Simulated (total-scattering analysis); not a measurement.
# Rock-salt KCl from 100 to 1610 K: peaks of G(r) and thermal motion

512 atoms of rock-salt KCl were heated step by step at zero pressure. The method: classical molecular dynamics, Lennard-Jones and Coulomb ion parameters for SPC/E (Joung and Cheatham, J. Phys. Chem. B 112, 9020 (2008)), full charges. On the left stands the X-ray G(r) at four temperatures, each an average over 5.2 ps, on the right the mean square displacement along one direction. The run at 1100 K is left out, neither a sound crystal nor a full liquid.

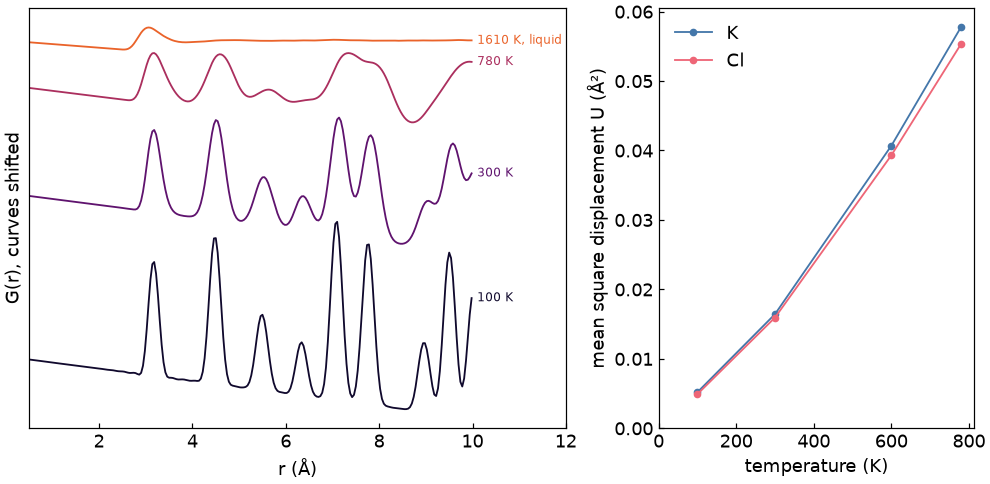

The peaks of G(r) are the distances between atoms; small ripples between them can come from the limited range of Q. Heating makes them wider and lower, since every atom swings further: U of K grows from 0.016 Å² at 300 K to 0.058 Å² at 780 K. Over that range T rises 2.6-fold and U 3.5-fold, more than in proportion, since the vibrations aren't quite harmonic. The motion is classical, so U goes to zero with the temperature; real atoms keep their zero-point motion. The crystal still holds at 780 K, and the run at 1610 K is liquid. A periodic crystal has no surface where melting could begin and overheats, so these runs only say that the potential's melting point lies below 1610 K.

Values given without a source come from calculations.

The run (LAMMPS, dynamics of 29031 steps in all, KCl, 512 atoms) took 54 s on 1 thread of Arm Neoverse V1, shared host.
